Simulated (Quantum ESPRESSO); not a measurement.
# RbCl (Fm-3m): modes at Γ and the response to a field, part 2 of 2

Which modes does RbCl (Fm-3m) have at the zone centre?

Quantum ESPRESSO 7.5; DFT LDA, scalar-relativistic, plane waves, PseudoDojo norm-conserving pseudopotentials.

So far. Step 2 (A first look): A gap of 4.6 eV opens on this mesh, so the crystal is taken as an insulator; the start stands at -1.4 GPa. Step 4 (Ground state): The cell stands at -0.025 GPa, close enough for phonons. The relaxed cell has a = 6.378 Å (conventional setting).

The database entry behind the starting cell differs from later determinations by our own check (about 0.5 % short), so it need not match the best structure at ambient conditions.

### Step 5. Zone-centre response

At q = 0 one unit cell holds all displacements; symmetry groups them into irreducible representations that are solved one by one. The response to a field gives ε∞ and the Born charges, which polar modes need.

Input file ph.in:

```
phonons
&inputph
   prefix = 'x'
   outdir = './tmp'
   fildyn = 'g.dyn'
   tr2_ph = 1.0d-18
   epsil = .true.
/
0.000000000000 0.000000000000 0.000000000000
```

Launch:

```console
$ OMP_NUM_THREADS=1 mpirun -n 4 ph.x -nk 4 -in ph.in > ph.out
```

What it wrote:

```text
[banners, grids, parts of the stress and lines that vanish by symmetry left out]
[banner, memory and clock lines left out]
Program PHONON v.7.5

     ./tmp/x.save/

     IMPORTANT: XC functional enforced from input :
     Exchange-correlation= PW
                           (   1   4   0   0   0   0   0)
     Any further DFT definition will be discarded
     Please, verify this is what you really want

     G-vector sticks info

     Reading collected, re-writing distributed wavefunctions in ./tmp/

     Number and degeneracy of irreps per q-point
       N         xq(1)         xq(2)         xq(3)   N irreps
       1   0.000000000   0.000000000   0.000000000       2
        3   3

     Calculation of q =    0.0000000   0.0000000   0.0000000

     phonons

     bravais-lattice index     =            0
     lattice parameter (alat)  =       8.5221  a.u.
     unit-cell volume          =     437.6531 (a.u.)^3
     number of atoms/cell      =            2
     number of atomic types    =            2
     kinetic-energy cut-off    =      56.0000  Ry
     charge density cut-off    =     224.0000  Ry
     convergence threshold     =      1.0E-18
     beta                      =       0.7000
     number of iterations used =            4
     Exchange-correlation= PW
                           (   1   4   0   0   0   0   0)

     celldm(1)=    8.52213  celldm(2)=    0.00000  celldm(3)=    0.00000
     celldm(4)=    0.00000  celldm(5)=    0.00000  celldm(6)=    0.00000

     crystal axes: (cart. coord. in units of alat)
               a(1) = (  0.0000  0.7071  0.7071 )
               a(2) = (  0.7071  0.0000  0.7071 )
               a(3) = (  0.7071  0.7071  0.0000 )

     reciprocal axes: (cart. coord. in units 2 pi/alat)
               b(1) = ( -0.7071  0.7071  0.7071 )
               b(2) = (  0.7071 -0.7071  0.7071 )
               b(3) = (  0.7071  0.7071 -0.7071 )

     Atoms inside the unit cell:

     Cartesian axes

     site n.  atom      mass           positions (alat units)
        1  Rb     85.4678   tau(    1) = (    0.00000    0.00000    0.00000  )
        2  Cl     35.4500   tau(    2) = (    0.70711    0.70711    0.70711  )

     Computing dynamical matrix for
                    q = (   0.0000000   0.0000000   0.0000000 )

     49 Sym.Ops. (with q -> -q+G )

     G cutoff =  412.0832  (  24933 G-vectors)     FFT grid: ( 45, 45, 45)
     number of k points=    16
                       cart. coord. in units 2pi/alat
        k(    1) = (   0.0000000   0.0000000   0.0000000), wk =   0.0092593
        k(    2) = (   0.1178511   0.1178511  -0.1178511), wk =   0.0740741
        k(    3) = (   0.2357023   0.2357023  -0.2357023), wk =   0.0740741
        [... further k-points left out ...]

     PseudoPot. # 1 for Rb read from file:
     ./pseudo/Rb.upf
     Pseudo is Norm-conserving + core correction, Zval =  9.0
     Using radial grid of 2226 points,  6 beta functions with:
                l(1) =   0
                l(2) =   0
                l(3) =   1
                l(4) =   1
                l(5) =   2
                l(6) =   2

     PseudoPot. # 2 for Cl read from file:
     ./pseudo/Cl.upf
     Pseudo is Norm-conserving + core correction, Zval =  7.0
     Using radial grid of 1016 points,  6 beta functions with:
                l(1) =   0
                l(2) =   0
                l(3) =   1
                l(4) =   1
                l(5) =   2
                l(6) =   2

     Mode symmetry, O_h (m-3m)  point group:

     Electric field:
     Dielectric constant
     Born effective charges as d Force / d E

     Atomic displacements:
     There are    2 irreducible representations

     Representation     1      3 modes -  To be done

     Representation     2      3 modes -  To be done

     Alpha used in Ewald sum =   2.2000

     Electric Fields Calculation

      iter #   1   av.it.:   5.8
      thresh= 1.000E-02 alpha_mix =  0.700 |ddv_scf|^2 =  9.871E-08

      iter #   2   av.it.:  11.4
      thresh= 3.142E-05 alpha_mix =  0.700 |ddv_scf|^2 =  1.265E-08

      iter #   3   av.it.:  11.0
      thresh= 1.125E-05 alpha_mix =  0.700 |ddv_scf|^2 =  2.066E-10

      iter #   4   av.it.:  10.8
      thresh= 1.438E-06 alpha_mix =  0.700 |ddv_scf|^2 =  1.251E-11

      iter #   5   av.it.:  10.7
      thresh= 3.537E-07 alpha_mix =  0.700 |ddv_scf|^2 =  3.532E-13

      iter #   6   av.it.:  10.6
      thresh= 5.943E-08 alpha_mix =  0.700 |ddv_scf|^2 =  4.569E-16

      iter #   7   av.it.:  10.7
      thresh= 2.137E-09 alpha_mix =  0.700 |ddv_scf|^2 =  1.797E-17

      iter #   8   av.it.:  10.8
      thresh= 4.239E-10 alpha_mix =  0.700 |ddv_scf|^2 =  9.172E-20

     End of electric fields calculation

          Dielectric constant in cartesian axis

          (       2.521145122       0.000000000       0.000000000 )
          (      -0.000000000       2.521145122      -0.000000000 )
          (       0.000000000      -0.000000000       2.521145122 )

          Effective charges (d Force / dE) in cartesian axis without acoustic sum rule applied (asr)

           atom    1  Rb    Mean Z*:        1.15819
      Ex  (        1.15819       -0.00000       -0.00000 )
      Ey  (       -0.00000        1.15819       -0.00000 )
      Ez  (       -0.00000       -0.00000        1.15819 )
           atom    2  Cl    Mean Z*:       -1.15874
      Ex  (       -1.15874        0.00000       -0.00000 )
      Ey  (        0.00000       -1.15874        0.00000 )
      Ez  (        0.00000        0.00000       -1.15874 )

          Effective charges Sum: Mean:       -0.00054
             -0.00054        0.00000       -0.00000
              0.00000       -0.00054        0.00000
             -0.00000        0.00000       -0.00054

          Effective charges (d Force / dE) in cartesian axis with asr applied:
           atom    1  Rb    Mean Z*:        1.15846
      E*x (        1.15846       -0.00000       -0.00000 )
      E*y (       -0.00000        1.15846       -0.00000 )
      E*z (       -0.00000       -0.00000        1.15846 )
           atom    2  Cl    Mean Z*:       -1.15846
      E*x (       -1.15846        0.00000        0.00000 )
      E*y (        0.00000       -1.15846        0.00000 )
      E*z (        0.00000        0.00000       -1.15846 )

     Representation #   1 modes #   1   2   3

     Self-consistent Calculation

      iter #   1   av.it.:   5.9
      thresh= 1.000E-02 alpha_mix =  0.700 |ddv_scf|^2 =  2.360E-07

      iter #   2   av.it.:  11.1
      thresh= 4.858E-05 alpha_mix =  0.700 |ddv_scf|^2 =  4.381E-08

      iter #   3   av.it.:  10.9
      thresh= 2.093E-05 alpha_mix =  0.700 |ddv_scf|^2 =  2.852E-10

      iter #   4   av.it.:  11.1
      thresh= 1.689E-06 alpha_mix =  0.700 |ddv_scf|^2 =  5.582E-12

      iter #   5   av.it.:  11.2
      thresh= 2.363E-07 alpha_mix =  0.700 |ddv_scf|^2 =  3.263E-13

      iter #   6   av.it.:  11.0
      thresh= 5.712E-08 alpha_mix =  0.700 |ddv_scf|^2 =  3.827E-16

[...]
End of self-consistent calculation

     Convergence has been achieved

     Representation #   2 modes #   4   5   6

     Self-consistent Calculation

[...]
iter #   2   av.it.:  11.5
      thresh= 5.220E-05 alpha_mix =  0.700 |ddv_scf|^2 =  3.209E-08

      iter #   3   av.it.:  11.1
      thresh= 1.791E-05 alpha_mix =  0.700 |ddv_scf|^2 =  4.720E-10

      iter #   4   av.it.:  11.4
      thresh= 2.172E-06 alpha_mix =  0.700 |ddv_scf|^2 =  2.156E-11

      iter #   5   av.it.:  11.8
      thresh= 4.643E-07 alpha_mix =  0.700 |ddv_scf|^2 =  1.887E-13

      iter #   6   av.it.:  11.0
      thresh= 4.344E-08 alpha_mix =  0.700 |ddv_scf|^2 =  6.359E-16

      iter #   7   av.it.:  11.0
      thresh= 2.522E-09 alpha_mix =  0.700 |ddv_scf|^2 =  2.532E-17

      iter #   8   av.it.:  11.5
      thresh= 5.032E-10 alpha_mix =  0.700 |ddv_scf|^2 =  8.517E-20

     End of self-consistent calculation

     Convergence has been achieved

     Number of q in the star =    1
     List of q in the star:
          1   0.000000000   0.000000000   0.000000000

          Dielectric constant in cartesian axis

          (       2.521145122       0.000000000       0.000000000 )
          (      -0.000000000       2.521145122      -0.000000000 )
          (       0.000000000      -0.000000000       2.521145122 )

          Effective charges (d Force / dE) in cartesian axis without acoustic sum rule applied (asr)

           atom    1  Rb    Mean Z*:        1.15819
      Ex  (        1.15819       -0.00000       -0.00000 )
      Ey  (       -0.00000        1.15819       -0.00000 )
      Ez  (       -0.00000       -0.00000        1.15819 )
           atom    2  Cl    Mean Z*:       -1.15874
      Ex  (       -1.15874        0.00000       -0.00000 )
      Ey  (        0.00000       -1.15874        0.00000 )
      Ez  (        0.00000        0.00000       -1.15874 )

          Effective charges Sum: Mean:       -0.00054
             -0.00054        0.00000       -0.00000
              0.00000       -0.00054        0.00000
             -0.00000        0.00000       -0.00054

          Effective charges (d Force / dE) in cartesian axis with asr applied:
           atom    1  Rb    Mean Z*:        1.15846
      E*x (        1.15846       -0.00000       -0.00000 )
      E*y (       -0.00000        1.15846       -0.00000 )
      E*z (       -0.00000       -0.00000        1.15846 )
           atom    2  Cl    Mean Z*:       -1.15846
      E*x (       -1.15846        0.00000        0.00000 )
      E*y (        0.00000       -1.15846        0.00000 )
      E*z (        0.00000        0.00000       -1.15846 )

     Diagonalizing the dynamical matrix

     q = (    0.000000000   0.000000000   0.000000000 )

 **************************************************************************
     freq (    1) =      -0.014357 [THz] =      -0.478912 [cm-1]
     freq (    2) =      -0.014357 [THz] =      -0.478912 [cm-1]
     freq (    3) =      -0.014357 [THz] =      -0.478912 [cm-1]
     freq (    4) =       3.955051 [THz] =     131.926295 [cm-1]
     freq (    5) =       3.955051 [THz] =     131.926295 [cm-1]
     freq (    6) =       3.955051 [THz] =     131.926295 [cm-1]
 **************************************************************************

     Mode symmetry, O_h (m-3m)  point group:

     freq (   1-   3) =         -0.5  [cm-1]   --> T_1u G_15  G_4- I
     freq (   4-   6) =        131.9  [cm-1]   --> T_1u G_15  G_4- I
```

Run time: 3.9 min. Hardware: 4 MPI ranks of Intel Xeon at 2.50GHz (Skylake/Cascade Lake), shared host; 13 min of CPU time.

Read from the output:

```yaml
miss_of_the_charge_sum_rule: 5.50e-4 e
largest_acoustic_frequency_at_the_zone_centre_before_the_sum_rule: -0.48 cm⁻¹
highest_optical_zone_centre_mode_no_lo_to_term: 131.9 cm⁻¹
lowest_optical_zone_centre_mode: 131.9 cm⁻¹
mean_high_frequency_dielectric_constant: 2.521
largest_born_charge_in_size_third_of_the_trace: 1.159 e
```

Born charge (rows field, columns displacement), before the sum rule (e), principal values of the symmetric part by kind of site:

| atom | atoms with these values | low | middle | high | mean |
| --- | --- | --- | --- | --- | --- |
| Rb1 | 1 | 1.16 | 1.16 | 1.16 | 1.16 |
| Cl2 | 1 | -1.16 | -1.16 | -1.16 | -1.16 |

In full for Rb1:

```
1.16 0.00 0.00
0.00 1.16 0.00
0.00 0.00 1.16
```

High-frequency dielectric tensor:

```
2.52 0.00 0.00
0.00 2.52 0.00
0.00 0.00 2.52
```

The acoustic modes at Γ come out as far as 0.5 cm⁻¹ from zero, where they should vanish, a small numerical error; the Born charges miss their sum rule by 5.5e-4 e, which is good.

### Step 6. Modes with the sum rule

A rigid shift of the crystal must cost nothing, but grids and finite bases break this; the acoustic sum rule is imposed before the matrix is diagonalised again. With Born charges the intensities follow, and the static dielectric tensor.

Input file dynmat.in:

```
&input
   fildyn = 'g.dyn'
   asr = 'simple'
   fileig = 'dynmat.eig'
   lperm = .true.
/
```

Launch:

```console
$ dynmat.x -in dynmat.in > dynmat.out
```

What it wrote:

```text
[banner, memory and clock lines left out]
Program DYNMAT v.7.5

     Reading Dynamical Matrix from file g.dyn
     ...Force constants read
     ...epsilon and Z* read
     A direction for q was not specified:TO-LO splitting will be absent

     Polarizability (A^3 units)
     multiply by 0.663549 for Clausius-Mossotti correction
         7.850443   -0.000000    0.000000
         0.000000    7.850443   -0.000000
         0.000000   -0.000000    7.850443

     IR activities are in (D/A)^2/amu units

# mode   [cm-1]    [THz]      IR
    1     -0.00   -0.0000    0.0000
    2     -0.00   -0.0000    0.0000
    3     -0.00   -0.0000    0.0000
    4    131.93    3.9551    1.2357
    5    131.93    3.9551    1.2357
    6    131.93    3.9551    1.2357

Electronic dielectric permittivity tensor (relative, adimensional)
         2.521145   -0.000000    0.000000
         0.000000    2.521145   -0.000000
         0.000000   -0.000000    2.521145

 ... with zone-center polar mode contributions
         4.855949   -0.000000    0.000000
        -0.000000    4.855949    0.000000
         0.000000    0.000000    4.855949
```

Wall time 0.84 s (1 thread).

Read from the output:

```
mean static dielectric constant : 4.856
```

Unit eigenvectors of the mass-weighted matrix after the sum rule; no LO-TO term. The modes at Γ (shares of kinetic energy by element, %):

| mode | frequency (cm⁻¹) | symmetry | Rb % | Cl % |
| --- | --- | --- | --- | --- |
| 1 | 0.0 | acoustic | 71 | 29 |
| 2 | 0.0 | acoustic | 71 | 29 |
| 3 | 0.0 | acoustic | 71 | 29 |
| 4 | 131.9 | T1u | 29 | 71 |
| 5 | 131.9 | T1u | 29 | 71 |
| 6 | 131.9 | T1u | 29 | 71 |

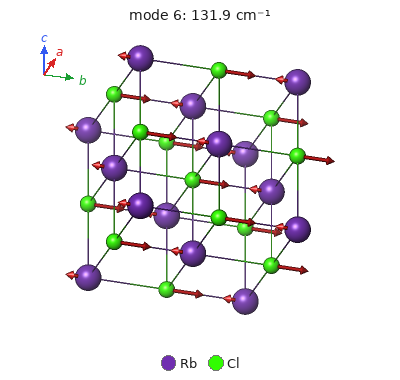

Displacement patterns of mode 6 at Γ; arrows are exaggerated. Some periodic images of atoms are drawn too.

Degenerate modes summed, no LO-TO term. Infrared lines, with heights relative to the strongest:

| position (cm⁻¹) | lines merged | label | IR intensity, relative |
| --- | --- | --- | --- |
| 132 | 3 | T1u | 100 |

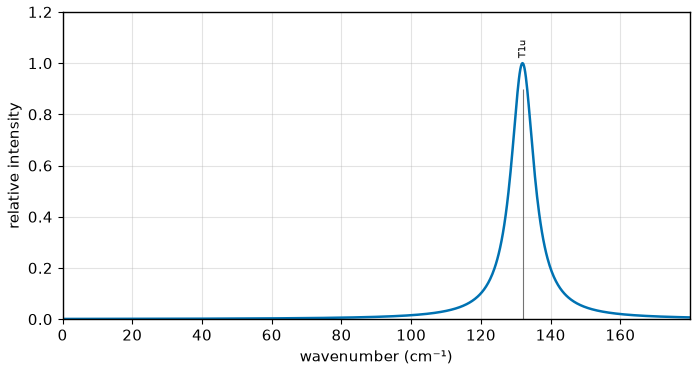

The infrared spectrum, broadened with Lorentzians of width 8 cm⁻¹; bars mark the lines.

Static dielectric tensor (ions relaxed, fixed cell):

```
4.86 0.00 0.00
0.00 4.86 0.00
0.00 0.00 4.86
```

The rule moves no optical mode by more than 0.1 cm⁻¹.

### Step 7. Modes along a direction of q (1 0 0)

A longitudinal polar mode sets up a macroscopic field that stiffens it; the term hangs on the direction from which q goes to zero.

Input file dynmat.in:

```
&input
   fildyn = 'g.dyn'
   asr = 'simple'
   fileig = 'dynmat.eig'
   q(1) = 1.0
   q(2) = 0.0
   q(3) = 0.0
/
```

Launch:

```console
$ dynmat.x -in dynmat.in > dynmat.out
```

What it wrote:

```text
[banner, memory and clock lines left out]
Program DYNMAT v.7.5

     Reading Dynamical Matrix from file g.dyn
     ...Force constants read
     ...epsilon and Z* read

     Polarizability (A^3 units)
     multiply by 0.663549 for Clausius-Mossotti correction
         7.850443   -0.000000    0.000000
         0.000000    7.850443   -0.000000
         0.000000   -0.000000    7.850443

     IR activities are in (D/A)^2/amu units

# mode   [cm-1]    [THz]      IR
    1     -0.00   -0.0000    0.0000
    2     -0.00   -0.0000    0.0000
    3     -0.00   -0.0000    0.0000
    4    131.93    3.9551    1.2357
    5    131.93    3.9551    1.2357
    6    183.09    5.4890    1.2357
```

Elapsed: 0.8 s, on 1 thread.

This step gave:

```
highest mode moved by the LO-TO term : 183.1 cm⁻¹
```

Zone-centre frequencies as printed; negative means imaginary. Modes:

| mode | frequency (cm⁻¹) |
| --- | --- |
| 1 | 0 |
| 2 | 0 |
| 3 | 0 |
| 4 | 131.9 |
| 5 | 131.9 |
| 6 | 183.1 |

The field moves one mode, from 132 to 183 cm⁻¹; the others stay.

### Step 8. What came out

| Property | Result |
| --- | --- |
| space group after relaxation | Fm-3m |
| volume per atom | 32.4 Å³ |
| gap on the k-mesh | 4.85 eV |
| highest optical zone-centre mode (no LO-TO term) | 131.9 cm⁻¹ |
| highest mode moved by the LO-TO term | 183.1 cm⁻¹ |
| mean high-frequency dielectric constant | 2.52 |
| largest Born charge in size (third of the trace) | 1.16 e |
| mean static dielectric constant | 4.86 |
| imaginary optical modes at the zone centre (no q mesh in this session) | none |

What this shows: At the LDA level the optical modes of RbCl (Fm-3m) at the zone centre (no LO-TO term) lie at 132 cm⁻¹. Along the directions run, the highest mode that the macroscopic field moves lies at 183 cm⁻¹. Lattice motion raises the mean dielectric constant from 2.521 to 4.856. The Born charge of Cl is -1.159 e against a formal charge of -1, somewhat above it. The Lyddane-Sachs-Teller relation holds: (ωLO/ωTO)² is 1.93 and ε₀/ε∞ is 1.93. Left out of this account: PBE with PseudoDojo NC, since it is gradient-corrected and no frozen-mode check or second program bears its response out; PBEsol with PseudoDojo NC, since it is gradient-corrected and no frozen-mode check or second program bears its response out. What is said of the levels holds for those shown. These are harmonic frequencies at zero temperature: anharmonic shifts and linewidths and thermal expansion are left out.

[Host names and launcher messages were left out of these logs when they were recorded.]

[Logs are printed without paths, hosts, clocks, repeated set-up lines and the standing remarks that a program may print on its own settings, such as how far it seeks lower states.]

[Hosts, paths, dates, database ids (printed as entryN), source tags and the programs' standing remarks are cut or masked in the printed files.]
